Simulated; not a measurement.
# CuSe2: further runs on the relaxed cell, part 4 of 4

This session takes CuSe2 and sets out to fit an equation of state.

DFT r2SCAN, scalar-relativistic, plane waves, PAW.

**5. Point at V/V0 = 1.06**

input.yaml

```yaml
crystal:
  lattice:
    - [5.12333541, 0.0, 0.0]
    - [0.0, 6.2931634358, 0.0]
    - [0.0, 0.0, 3.8581647965]
  atoms:
    - { symbol: Cu, position: [0.0, 0.0, 0.0] }
    - { symbol: Cu, position: [0.5, 0.5, 0.5] }
    - { symbol: Se, position: [0.8153004889, 0.6130508037, 0.0] }
    - { symbol: Se, position: [0.1846995111, 0.3869491963, 0.0] }
    - { symbol: Se, position: [0.3153004889, 0.8869491963, 0.5] }
    - { symbol: Se, position: [0.6846995111, 0.1130508037, 0.5] }
basis:
  ecutwfc: 500
kpoints:
  mp_grid: { grid: [8, 6, 10] }
hamiltonian:
  xc: r2scan
scf:
  occupations: { method: gaussian, width: 0.1 }
output:
  forces: true
  stress: true
  eigenvalues: true
relax:
  adjacent_minimum: "off"
  f_tol: 0.01
  max_steps: 30
  cell: { stress_tol: 0.1, fix: [volume] }
```

Run with:

```
> dft run input.yaml --threads 8 --pin off --max-ram 22528MiB --backend cpu --events-out ev --progress --plain --runs-dir out
```

The log of the run:

```text
Warning: RAYON_NUM_THREADS=8 ignored (pool sized by the plan → 8); use --threads N
Engine: dft, x86_64-unknown-linux-gnu
Pseudopotentials: kind: paw
Pseudopotential: Cu, paw, valence charge 19, recommended cutoff 500 eV (meta_gga), Cu.paw
Pseudopotential: Se, paw, valence charge 16, recommended cutoff 500 eV (meta_gga), Se.paw
Functional definition: r2SCAN
  parameter k0 = 0.174
  parameter k1 = 0.065
  parameter a1 = 4.9479
  exchange = r2scan_x(k0 = k0, k1 = k1, a1 = a1)
  correlation = r2scan_c
Crystal: 6 atoms, lattice volume = 124.395 Å³
Basis set: ecut = 500 eV, 3147 PW (Γ), exchange–correlation on 160×192×120 points (64 copies of the dense FFT grid, shifted against one another)
Bands: 62, of which v1, the nominal top of the filled ones, is band 51 counted from 1 (50 counted from 0)
Symmetry: 8 space group operations
Space group: Pnnm (ITA 58), of the structure as read, at distance tolerance 5.0e-5 Å
k-points: 120 of 480
Non-local potential: Cu, projectors of the file, l = 0: 3, l = 1: 2, l = 2: 3, l = 3: 1
Non-local potential: Se, projectors of the file, l = 0: 2, l = 1: 2, l = 2: 3, l = 3: 1
PAW form: soft (Blöchl's): semilocal exchange-correlation on the pseudo side does not see the compensation charge
PAW frozen core: Cu, regenerated for the run's functional (the file was generated under x = pbe(κ = 0.804, μ = 0.2195149727645171), c = pbe(β = 0.06672455060314922))
PAW frozen core: Se, regenerated for the run's functional (the file was generated under x = pbe(κ = 0.804, μ = 0.2195149727645171), c = pbe(β = 0.06672455060314922))
PAW one-centre angular grid: Cu, 590 points (default); XC on 160 Gauss nodes
PAW one-centre angular grid: Se, 590 points (default); XC on 160 Gauss nodes
Initial density: superposition of atomic densities (neutral atoms: chi_scale 0, normalization atom), corrected by the library's trained network
Initial wavefunctions: pseudopotential atomic-orbital guess
Functional: x = r2scan, c = r2scan; τ floored in thin density (d = 2e-4 eV/Å³)
SCF iter   1: F=—  HF=-35175.737943 eV  |F-HF|=—  |Δ(HF+E_count)|=         —  Δρ=2.12e-2  dr2=3.27e-1  dr2_τ=9.00e-3  ethr=1.77e-3  ⟨swp⟩=5.1  Hψ=25155  notcnv=0  defer=74
preconditioner: auto → LDOS  [metal: Δε(μ)=0.022 eV  Ē_g=10.345 eV  σ=0.100 eV  W_gap=0.12  n_scr=38 (ndim 8)  ℏωp=22.6 eV  f_vac=0.048  D(μ)=2.74/eV (n_scr^D=14)  β→1.0]
SCF iter   2: F=—  HF=-35175.738820 eV  |F-HF|=—  |Δ(HF+E_count)|=   8.76e-4  Δρ=7.70e-3  dr2=4.12e-2  dr2_τ=1.08e-3  ethr=3.21e-4  ⟨swp⟩=2.0  Hψ=15416  notcnv=0  defer=662
SCF iter   3: F=—  HF=-35175.731076 eV  |F-HF|=—  |Δ(HF+E_count)|=   7.74e-3  Δρ=1.08e-2  dr2=9.71e-2  dr2_τ=4.86e-4  ethr=4.04e-5  ⟨swp⟩=2.0  Hψ=13554  notcnv=0  defer=662
SCF iter   4: F=—  HF=-35175.717918 eV  |F-HF|=—  |Δ(HF+E_count)|=   1.32e-2  Δρ=5.64e-3  dr2=2.51e-2  dr2_τ=2.64e-4  ethr=4.04e-5  ⟨swp⟩=2.0  Hψ=8589  notcnv=0  defer=662
SCF iter   5: F=—  HF=-35175.712975 eV  |F-HF|=—  |Δ(HF+E_count)|=   4.94e-3  Δρ=1.37e-3  dr2=1.48e-3  dr2_τ=1.52e-5  ethr=2.46e-5  ⟨swp⟩=2.0  Hψ=9300  notcnv=0  defer=660
SCF iter   6: F=—  HF=-35175.712735 eV  |F-HF|=—  |Δ(HF+E_count)|=   2.41e-4  Δρ=1.60e-4  dr2=1.42e-5  dr2_τ=7.71e-7  ethr=1.45e-6  ⟨swp⟩=2.0  Hψ=8486  notcnv=0  defer=660
SCF iter   7: F=—  HF=-35175.712741 eV  |F-HF|=—  |Δ(HF+E_count)|=   5.93e-6  Δρ=2.63e-5  dr2=6.97e-7  dr2_τ=1.10e-8  ethr=1.39e-8  ⟨swp⟩=2.0  Hψ=12902  notcnv=0  defer=660
SCF iter   8: F=-35175.712741 eV  HF=-35175.712741 eV  |F-HF|=5.54e-9  |Δ(HF+E_count)|=   4.70e-8  Δρ=3.84e-6  dr2=1.35e-8  dr2_τ=7.21e-10  ethr=9.80e-11  ⟨swp⟩=8.7  Hψ=34498  notcnv=0
SCF 1 converged in 8 iterations: F = -35175.712741 eV  dr2 = 1.35e-8
relax step   1: F+E_penalty+E_count = -35175.71274061 eV  Δ(F+E_penalty+E_count) = +0.000e0 eV  max|allowed force component| = 1.092e-1 eV/Å  Δτ_max = 0.0000 Å  P = -3.927 GPa  Ω = 124.395 Å³  fix = [volume]  reactions: volume -3.927 GPa  (8 SCF iters, dr2 threshold 1.00e-7 eV, accepted)
Basis set: ecut = 500 eV, 3155 PW (Γ), exchange–correlation on 160×192×120 points (64 copies of the dense FFT grid, shifted against one another)
Initial density: handed on by an earlier stage of this run
Initial wavefunctions: those handed on with the density
iter 1 solved again at ethr=4.18e-7 eV; its pass at ethr=3.10e-3 eV (dr2=4.26e-4 eV) is discarded
SCF iter   1: F=—  HF=-35175.714713 eV  |F-HF|=—  |Δ(HF+E_count)|=         —  Δρ=6.78e-4  dr2=4.25e-4  dr2_τ=1.14e-3  ethr=4.18e-7  ⟨swp⟩=2.0  Hψ=29697  notcnv=0
preconditioner: auto → LDOS  [metal: Δε(μ)=0.032 eV  Ē_g=10.241 eV  σ=0.100 eV  W_gap=0.18  n_scr=38 (ndim 8)  ℏωp=22.6 eV  f_vac=0.051  D(μ)=2.87/eV (n_scr^D=20)  β→1.0]
SCF iter   2: F=—  HF=-35175.715822 eV  |F-HF|=—  |Δ(HF+E_count)|=   1.11e-3  Δρ=2.81e-4  dr2=1.11e-4  dr2_τ=1.82e-6  ethr=4.17e-7  ⟨swp⟩=2.0  Hψ=13594  notcnv=0
SCF iter   3: F=—  HF=-35175.715791 eV  |F-HF|=—  |Δ(HF+E_count)|=   3.10e-5  Δρ=2.13e-4  dr2=4.02e-5  dr2_τ=2.89e-7  ethr=1.09e-7  ⟨swp⟩=2.0  Hψ=13336  notcnv=0
SCF iter   4: F=—  HF=-35175.715786 eV  |F-HF|=—  |Δ(HF+E_count)|=   4.52e-6  Δρ=3.39e-5  dr2=1.96e-6  dr2_τ=8.40e-8  ethr=3.94e-8  ⟨swp⟩=2.0  Hψ=9195  notcnv=0
SCF iter   5: F=—  HF=-35175.715786 eV  |F-HF|=—  |Δ(HF+E_count)|=   1.34e-7  Δρ=4.72e-5  dr2=1.88e-6  dr2_τ=1.37e-8  ethr=5.88e-10  ⟨swp⟩=5.1  Hψ=30516  notcnv=0
SCF iter   6: F=-35175.715785 eV  HF=-35175.715786 eV  |F-HF|=2.62e-7  |Δ(HF+E_count)|=   2.89e-7  Δρ=1.64e-5  dr2=2.35e-7  dr2_τ=1.96e-9  ethr=5.88e-10  ⟨swp⟩=2.9  Hψ=26112  notcnv=0
SCF 2 converged in 6 iterations: F = -35175.715785 eV  dr2 = 2.35e-7
relax step   2: F+E_penalty+E_count = -35175.71578543 eV  Δ(F+E_penalty+E_count) = -3.045e-3 eV  max|allowed force component| = 2.467e-2 eV/Å  Δτ_max = 0.0067 Å  P = -3.683 GPa  Ω = 124.395 Å³  energy of the carried Pulay correction = +1.616e-17 eV  fix = [volume]  reactions: volume -3.683 GPa  (6 SCF iters, dr2 threshold 6.00e-7 eV, accepted)
iter 1 solved again at ethr=5.14e-8 eV; its pass at ethr=3.10e-3 eV (dr2=5.24e-5 eV) is discarded
SCF iter   1: F=—  HF=-35175.715828 eV  |F-HF|=—  |Δ(HF+E_count)|=         —  Δρ=2.51e-4  dr2=5.19e-5  dr2_τ=8.50e-5  ethr=5.14e-8  ⟨swp⟩=2.0  Hψ=28682  notcnv=0
preconditioner: auto → LDOS  [metal: Δε(μ)=0.030 eV  Ē_g=10.241 eV  σ=0.100 eV  W_gap=0.17  n_scr=38 (ndim 8)  ℏωp=22.6 eV  f_vac=0.052  D(μ)=2.86/eV (n_scr^D=20)  β→1.0]
SCF iter   2: F=—  HF=-35175.715954 eV  |F-HF|=—  |Δ(HF+E_count)|=   1.26e-4  Δρ=7.05e-5  dr2=4.77e-6  dr2_τ=1.31e-7  ethr=5.09e-8  ⟨swp⟩=2.0  Hψ=13272  notcnv=0
SCF iter   3: F=—  HF=-35175.715946 eV  |F-HF|=—  |Δ(HF+E_count)|=   8.18e-6  Δρ=1.06e-4  dr2=9.60e-6  dr2_τ=5.45e-8  ethr=4.67e-9  ⟨swp⟩=2.0  Hψ=13594  notcnv=0
SCF iter   4: F=—  HF=-35175.715944 eV  |F-HF|=—  |Δ(HF+E_count)|=   1.67e-6  Δρ=1.30e-5  dr2=3.39e-7  dr2_τ=8.20e-9  ethr=4.67e-9  ⟨swp⟩=2.0  Hψ=13328  notcnv=0
SCF iter   5: F=—  HF=-35175.715944 eV  |F-HF|=—  |Δ(HF+E_count)|=   1.39e-8  Δρ=1.60e-5  dr2=2.14e-7  dr2_τ=1.83e-9  ethr=3.32e-10  ⟨swp⟩=2.1  Hψ=10336  notcnv=0
SCF iter   6: F=-35175.715944 eV  HF=-35175.715944 eV  |F-HF|=3.07e-9  |Δ(HF+E_count)|=   4.70e-8  Δρ=2.49e-6  dr2=6.04e-9  dr2_τ=1.12e-10  ethr=3.73e-11  ⟨swp⟩=3.0  Hψ=27117  notcnv=0
SCF 3 converged in 6 iterations: F = -35175.715944 eV  dr2 = 6.04e-9
relax step   3: F+E_penalty+E_count = -35175.71594407 eV  Δ(F+E_penalty+E_count) = -1.586e-4 eV  max|allowed force component| = 6.241e-3 eV/Å  Δτ_max = 0.0024 Å  P = -3.635 GPa  Ω = 124.395 Å³  energy of the carried Pulay correction = +8.080e-18 eV  fix = [volume]  reactions: volume -3.635 GPa  (6 SCF iters, dr2 threshold 3.80e-8 eV, accepted)
Initial wavefunctions: pseudopotential atomic-orbital guess (no wavefunctions were taken with the density)
iter 1 solved again at ethr=9.83e-8 eV; its pass at ethr=3.10e-3 eV (dr2=1.00e-4 eV) is discarded
SCF iter   1: F=—  HF=-35175.715909 eV  |F-HF|=—  |Δ(HF+E_count)|=         —  Δρ=5.96e-5  dr2=8.74e-8  dr2_τ=1.80e-8  ethr=9.83e-8  ⟨swp⟩=3.0  Hψ=41986  notcnv=0
preconditioner: auto → LDOS  [metal: Δε(μ)=0.030 eV  Ē_g=10.239 eV  σ=0.100 eV  W_gap=0.17  n_scr=38 (ndim 8)  ℏωp=22.6 eV  f_vac=0.052  D(μ)=2.86/eV (n_scr^D=20)  β→1.0]
SCF iter   2: F=—  HF=-35175.715949 eV  |F-HF|=—  |Δ(HF+E_count)|=   4.06e-5  Δρ=1.71e-6  dr2=2.94e-9  dr2_τ=8.85e-11  ethr=8.57e-11  ⟨swp⟩=2.1  Hψ=13603  notcnv=0
SCF iter   3: F=—  HF=-35175.715949 eV  |F-HF|=—  |Δ(HF+E_count)|=   8.18e-9  Δρ=1.61e-6  dr2=2.58e-9  dr2_τ=3.08e-11  ethr=1.00e-12  ⟨swp⟩=6.9  Hψ=34879  notcnv=0
SCF iter   4: F=—  HF=-35175.715949 eV  |F-HF|=—  |Δ(HF+E_count)|=  7.71e-10  Δρ=4.39e-7  dr2=2.57e-10  dr2_τ=5.56e-12  ethr=2.53e-12  ⟨swp⟩=3.0  Hψ=13517  notcnv=0
SCF iter   5: F=-35175.715949 eV  HF=-35175.715949 eV  |F-HF|=2.55e-10  |Δ(HF+E_count)|=  4.37e-11  Δρ=4.93e-7  dr2=1.87e-10  dr2_τ=1.17e-12  ethr=1.00e-12  ⟨swp⟩=4.0  Hψ=25274  notcnv=0
SCF 4 converged in 5 iterations: F = -35175.715949 eV  dr2 = 1.87e-10
relax step   4: F+E_penalty+E_count = -35175.71594914 eV  Δ(F+E_penalty+E_count) = -5.077e-6 eV  max|allowed force component| = 6.260e-3 eV/Å  Δτ_max = 0.0000 Å  P = -3.635 GPa  Ω = 124.395 Å³  fix = [volume]  reactions: volume -3.635 GPa  stress off target by 4.13e-2 GPa on what of the cell is left free  SCF on the basis re-selected at this cell (its energy is not comparable with the rows above)  (5 SCF iters)
basis re-selected at this cell: Δ(F+E_penalty+E_count) = -5.077e-6 eV, ΔP = +0.000 GPa vs the last step (what re-selecting the basis moved, of the pressure what is left beyond the Pulay correction that the steps carried, after the strain that the cell walked since its last selection, with what the two solves' SCF thresholds leave and, on support functions, any second-order correction that the steps lacked; it is no measure of the basis error at this ecutwfc). This SCF's stress stands 4.13e-2 GPa from its target on what of the cell is left free (relax.cell.stress_tol is 1.00e-1 GPa) and its largest allowed force component is 6.26e-3 eV/Å (relax.f_tol is 1.00e-2 eV/Å): within both
SCF converged after 5 iterations
Free energy (F): -35175.715949 eV
Harris-Foulkes:  -35175.715949 eV  (|F-HF|=2.55e-10)
Internal energy: -35175.701626 eV  (E = F + TS)
E sigma→0 (E₀):  -35175.708788 eV
Entropy (-TS):   -0.014323 eV (-2.387 meV/atom)
Fermi energy:    9.579216 eV
--- Per-component energies (eV) ---
  E_band       = -2540.057457
  E_kinetic    = 1066.188585
  E_local      = -19542.070525  (includes V_loc(G=0)·N_el)
  E_nonlocal   = -1571.533371
  E_hartree    = 9157.883238
  E_xc         = -554.741952
  E_vxc        = -662.946897  (∫ρ·V_xc dr)
  E_paw        = -11071.563970  (= ΣΔE_a)
  E_vpaw       = -183.069693  (= ΣTr[D̂ρ^β])
  E_aug_tail   = -0.000549  (compensation charges beyond the density's cutoff)
  E_vtau       = 37.610392  (kinetic-family band-sum trace: ∫τ·v_τ [+ j·A + Jᵃ·Aᵃ] dr)
  E_ewald      = -12652.201785
  E_core_change = -7.661297  (= ΣΔE_core)
  E_smearing   = -0.014323  (= −TS)
  E_closure    = 0.000000  (closes the sum)
  Σ components = -35175.715949   (vs F -35175.715949, Δ=0.00e0)
--- Forces (eV/Å), atoms counted from 1 ---
  atom   1  Cu     0.00000000    -0.00000000     0.00000000
  atom   2  Cu     0.00000000     0.00000000     0.00000000
  atom   3  Se    -0.00626033    -0.00150153     0.00000000
  atom   4  Se     0.00626033     0.00150153     0.00000000
  atom   5  Se    -0.00626033     0.00150153     0.00000000
  atom   6  Se     0.00626033    -0.00150153     0.00000000
  max |Σ_I F_I| component: 1.73e-18 eV/Å
--- Stress (GPa, compression-positive) ---
       -3.650479       0.000000       0.000000
        0.000000      -3.593429       0.000000
        0.000000       0.000000      -3.660353
  P = ⅓ Tr σ = -3.6348 GPa (-36.348 kbar)
--- Band table (eV; the first three rows and the last of 120) ---
  k-point 0: bands = ["-106.5540", "-106.5540", "-62.4236", "-62.4235", "-62.4065", "-62.4065", "-62.3504", "-62.3504", "-39.6605", "-39.6601", "-39.5772", "-39.5766", "-39.5664", "-39.5658", "-39.5610", "-39.5603", "-39.5476", "-39.5474", "-39.5316", "-39.5314", "-39.4028", "-39.4023", "-39.4022", "-39.4018", "-39.4001", "-39.3995", "-39.3987", "-39.3984", "-6.3911", "-5.3096", "-2.8181", "-2.5347", "3.3817", "4.2276", "4.7153", "5.0918", "5.8886", "6.0699", "6.2477", "6.2792", "6.4670", "6.9880", "7.0080", "7.0730", "7.0787", "7.1172", "7.1932", "7.7118", "8.0145", "10.3139", "10.3342", "10.5703", "11.5559", "12.4596", "13.4669", "13.6204", "14.9772", "16.1680", "16.3321", "17.4163", "17.7293", "18.5946"]
  k-point 1: bands = ["-106.5540", "-106.5540", "-62.4236", "-62.4236", "-62.4065", "-62.4065", "-62.3504", "-62.3504", "-39.6605", "-39.6601", "-39.5772", "-39.5767", "-39.5664", "-39.5658", "-39.5610", "-39.5603", "-39.5476", "-39.5474", "-39.5316", "-39.5314", "-39.4028", "-39.4023", "-39.4022", "-39.4018", "-39.4001", "-39.3995", "-39.3986", "-39.3984", "-6.3448", "-5.3064", "-2.7907", "-2.5195", "3.4556", "4.2221", "4.6786", "5.0555", "5.7849", "5.8997", "6.2332", "6.3993", "6.4178", "6.8645", "7.0259", "7.0356", "7.0643", "7.1119", "7.2716", "7.6321", "8.0805", "10.0684", "10.1982", "10.2489", "11.5638", "12.4239", "13.5478", "14.0227", "15.1307", "16.1847", "16.6650", "17.3608", "17.7866", "18.0031"]
  k-point 2: bands = ["-106.5540", "-106.5540", "-62.4236", "-62.4236", "-62.4065", "-62.4065", "-62.3504", "-62.3504", "-39.6604", "-39.6601", "-39.5772", "-39.5767", "-39.5663", "-39.5658", "-39.5610", "-39.5604", "-39.5476", "-39.5475", "-39.5316", "-39.5314", "-39.4027", "-39.4023", "-39.4020", "-39.4017", "-39.4001", "-39.3996", "-39.3985", "-39.3983", "-6.2128", "-5.3068", "-2.7156", "-2.4809", "3.6654", "4.1748", "4.4408", "4.9919", "5.4939", "5.9254", "6.1764", "6.2804", "6.3300", "6.7133", "7.0387", "7.0459", "7.0968", "7.1196", "7.3362", "7.5169", "8.2242", "9.4013", "9.6053", "9.9735", "11.4730", "12.2889", "13.4270", "14.8926", "15.5149", "16.3761", "16.5981", "17.7223", "17.9170", "18.5271"]
  k-point 119: bands = ["-106.5540", "-106.5540", "-62.4237", "-62.4237", "-62.4065", "-62.4065", "-62.3504", "-62.3504", "-39.6603", "-39.6603", "-39.5773", "-39.5773", "-39.5660", "-39.5660", "-39.5607", "-39.5607", "-39.5470", "-39.5470", "-39.5316", "-39.5316", "-39.4028", "-39.4028", "-39.4013", "-39.4013", "-39.3997", "-39.3997", "-39.3986", "-39.3986", "-5.3714", "-5.3714", "-2.8495", "-2.8495", "3.8277", "3.8277", "3.8675", "3.8675", "5.8820", "5.8820", "6.1278", "6.1278", "6.7558", "6.7558", "7.0336", "7.0336", "7.1788", "7.1788", "7.2672", "7.2672", "9.0064", "9.0064", "9.5073", "9.5073", "11.0305", "11.0305", "14.4761", "14.4761", "15.4360", "15.4360", "17.0045", "17.0045", "17.8389", "17.8389"]
--- Relaxed structure (3 steps of the walk, 3 accepted, 1 SCFs on fresh bases) ---
  F+E_penalty+E_count = -35175.71594914 eV   max|allowed force component| = 6.260e-3 eV/Å   (the final SCF, on the basis selected at the relaxed cell)
  cell:  # Å, volume = 124.3949 Å³
    - [5.109228214071692, 0.0, 0.0]
    - [0.0, 6.290580809650378, 0.0]
    - [0.0, 0.0, 3.8704060157242135]
  atoms:
    - { symbol: Cu, position: [0.0, -5.742751286355123e-21, 0.0] }
    - { symbol: Cu, position: [0.5, 0.49999999999999994, 0.49999999999999994] }
    - { symbol: Se, position: [0.8157417487994021, 0.6117811154622227, 0.0] }
    - { symbol: Se, position: [0.18425825120059797, 0.38821888453777714, 0.0] }
    - { symbol: Se, position: [0.31574174879940203, 0.8882188845377771, 0.49999999999999994] }
    - { symbol: Se, position: [0.6842582512005981, 0.11178111546222283, 0.49999999999999994] }
```

Run time: 27 s. Hardware: 8 threads of an x86-64 CPU, shared host; peak memory 1.6 GiB.

The steps of the relaxation:

| step | energy from step 1 (eV/cell) | largest force component (eV/Å) | pressure (GPa) | volume (Å³) |
| --- | --- | --- | --- | --- |
| 1 | 0.0000 | 0.1092 | -3.93 | 124.39 |
| 2 | -0.0030 | 0.0247 | -3.68 | 124.39 |
| 3 | -0.0032 | 0.0062 | -3.63 | 124.39 |
| 4 | -0.0032 | 0.0063 | -3.63 | 124.39 |

Step 1 is the start. Step 4 repeats the geometry before it on a plane-wave basis chosen anew for that cell, so its energy need not be comparable with the rows above.

|  | before | after | change |
| --- | --- | --- | --- |
| a (Å) | 5.123 | 5.109 | -0.3 % |
| b (Å) | 6.293 | 6.291 | 0.0 % |
| c (Å) | 3.858 | 3.870 | +0.3 % |
| volume (Å³/atom) | 20.73 | 20.73 | 0.0 % |
| shortest distance (Å) | 2.368 | 2.350 | -0.7 % |
| space group (0.01 Å) | Pnnm | Pnnm | same |

The run keeps the 8 symmetry operations of the start, so it could not have lowered the symmetry.

**6. Energy against volume**

| volume (Å³/atom) | energy above the lowest point (meV/atom) | pressure (GPa) | gap on the mesh (eV) |
| --- | --- | --- | --- |
| 18.385 | 17.8 | 5.20 | 0.00 |
| 18.972 | 4.2 | 2.37 | 0.00 |
| 19.559 | 0.0 | 0.00 | 0.00 |
| 20.146 | 3.8 | -1.98 | 0.00 |
| 20.732 | 14.2 | -3.63 | 0.00 |

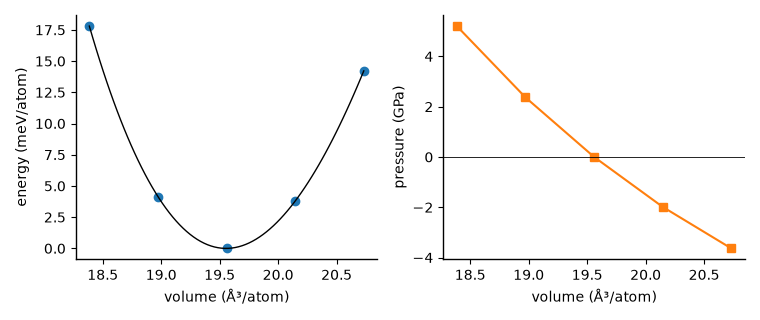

Energy with the third-order Birch-Murnaghan fit and pressure against volume.

**7. Summary of results**

This closing draws on all 4 parts.

| quantity | value |
| --- | --- |
| equilibrium volume of the fit | 19.55 Å³/atom |
| bulk modulus | 72 GPa |
| its pressure derivative | 5.0 |

What this shows: The fit puts the minimum at 19.55 Å³/atom with B = 72 GPa and B' = 5.0.
